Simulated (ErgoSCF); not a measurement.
**Two attempts at O3 (ozone)**

Aim: a single-point energy of O3 (ozone) at HF/6-31G* (spherical functions).

Program for the calculation: ErgoSCF 3.8.

5 further runs of the same task are left out: 3 that didn't finish, 2 set aside as unsound or not needed.

**What was measured.**

NIST CCCBDB quotes, for the gas: dipole moment 0.53 D.

How close the calculation comes is told below.

**1. Starting point**

O3: 3 atoms, total charge 0, spin state singlet. SMILES: `O=[O+][O-]`. Geometry: relaxed at PBE0-D4/def2-TZVP.

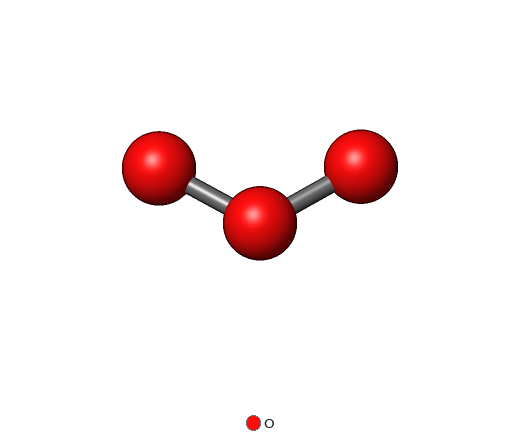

Viewed from a chosen angle; oxygen red.

**2. First attempt**

Input file input.ego:

```
# HF on O3
set_nthreads("env")
molecule_inline Angstrom
O      0.848700    -0.535900     0.409500
O     -0.228900    -0.317600    -0.159400
O      0.848700    -0.535900     0.709500
EOF
tmpdir = "."
basis = "6-31Gs"
scf.max_number_of_iterations = 50
scf.output_mulliken_pop = 1
scf.use_diagonalization = 1
run "HF"
```

Run with:

```sh
$ ergo < input.ego
```

Output:

```text
[...]
INSC SCF_general constructor, number of basis functions: 42
[...]
INSC Energy   1 =        -74.53594639290
[...]
INDE E_LUMO =          0.35390353121
[...]
INSC Energy  16 =       -195.87495561649  ( diff     -0.000000000002103 )
[...]
RESC CONVERGED after  16 iterations.
RESC FINAL ENERGY:       -195.87495561649
[...]
INSC SCF: dipole_moment_x [atomic units] =       2.79709901
INSC SCF: dipole_moment_y [atomic units] =      -0.56663578
INSC SCF: dipole_moment_z [atomic units] =       1.66201395
[...]
```

Run time: 10 s. Hardware: 1 thread of Intel Xeon at 2.50GHz (Skylake/Cascade Lake), shared host.

**3. Diagnosis**

It ran to the end. The result can't be trusted all the same.

Cause: two atoms lie on top of or far too near each other. As the program read them, the closest atoms are 0.30 Å apart, against 1.24 Å in the sound input.

**4. Try two**

Input file run.inp:

```
set_nthreads(1)
molecule_inline Angstrom
O  0.848700 -0.535900 0.409500
O  -0.228900 -0.317600 -0.159400
O  -0.619800 0.853500 -0.250100
EOF
scf.output_mulliken_pop = 1
scf.use_diagonalization = 1
tmpdir = "."
scf.max_number_of_iterations = 80
basis = "6-31Gs"
run "HF"
```

Run with:

```sh
$ ergo run.inp
```

Output:

```text
[...]
INSC SCF_general constructor, number of basis functions: 42
[...]
INSC Energy   1 =       -108.29388973559
[...]
INDE E_LUMO =         -0.02151917884
[...]
INSC Energy  14 =       -224.25436222742  ( diff     -0.000000000008924 )
[...]
RESC CONVERGED after  14 iterations.
RESC FINAL ENERGY:       -224.25436222742
[...]
INSC SCF: dipole_moment_x [atomic units] =      -0.16999900
INSC SCF: dipole_moment_y [atomic units] =      -0.23583913
INSC SCF: dipole_moment_z [atomic units] =      -0.11837913
[...]
```

Wall time 11 s (1 thread of Intel Xeon at 2.50GHz (Skylake/Cascade Lake), shared host).

**5. Results**

Level: HF/6-31G* (spherical functions).

| quantity | value |
| --- | --- |
| total energy | -224.25436 Eh |
| dipole moment | 0.80 D |

In words: The first attempt's energy was +772.243 eV off this one. Experiment gives 0.53 D for the dipole moment (NIST CCCBDB), so the computed value is 0.27 D (51 %) too high.
